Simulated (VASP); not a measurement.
# Density of states of PtGe

PtGe in the orthorhombic space group Pnma, with a = 5.760 Å, b = 3.724 Å and c = 6.122 Å. Calculated in VASP with the r²SCAN functional (7 × 11 × 7 k-points). The cell was relaxed with r²SCAN. Zero is the Fermi level.

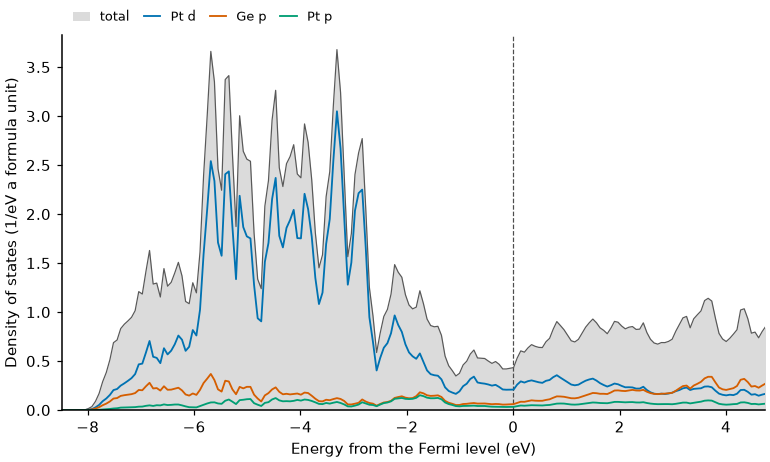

At the Fermi level there are 0.43 states per eV and formula unit. The filled states reach without a break from zero down to about −8.0 eV and hold 12 electrons a formula unit; taken together they are mostly Pt d (about 65 %). The run's other 12 electrons a formula unit lie deeper. The curves by orbital and the shares of the total count only what lies inside spheres round the atoms; the rest lies between them. No spin–orbit coupling is included, which for Pt changes the states noticeably.

Cost of the run (VASP, SCF and DOS, r2SCAN, GePt, 8 atoms, k-mesh 7×11×7, cutoff 410 eV): 11 min of wall time on 4 MPI ranks of AMD EPYC 7R43 (Zen 3), shared host.
